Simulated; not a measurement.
# Density of states of 1T-MgBr₂ monolayer stretched by 1 %

1T-MgBr₂ monolayer stretched by 1 %; a = 3.848 Å in the plane. A PBEsol calculation by the program (a plane-wave cutoff of 420 eV and 12 × 12 × 1 k-points). The curves are smoothed (Gaussian, σ = 0.1 eV). Zero is the top of the valence band. Much of the empty weight without a curve is what the projection leaves unassigned; the run counts them as Mg 3p, though other empty shells have a part in them.

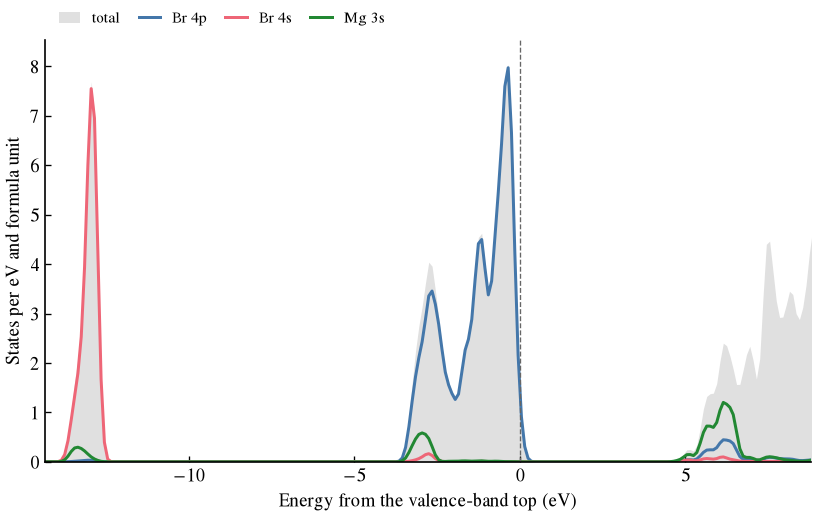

The uppermost 1 eV of the filled states is Br 4p alone. The gap is 4.8 eV wide. The tallest filled peak in the plot stands near −0.4 eV and is Br 4p alone. The filled states in the plot form two groups, 9.1 eV from each other: 12 electrons per formula unit between −3.5 and 0.0 eV (Br 4p leads) and 4 electrons per formula unit between −13.8 and −12.6 eV (Br 4s leads).

PBEsol as a rule gives too small a gap.

Cost of the run (SCF, states at listed k-points and DOS, PBEsol, MgBr2, 3 atoms, k-mesh 12×12×1, cutoff 420 eV): 4.3 s of wall time on 4 threads of Arm Neoverse V1, shared host.
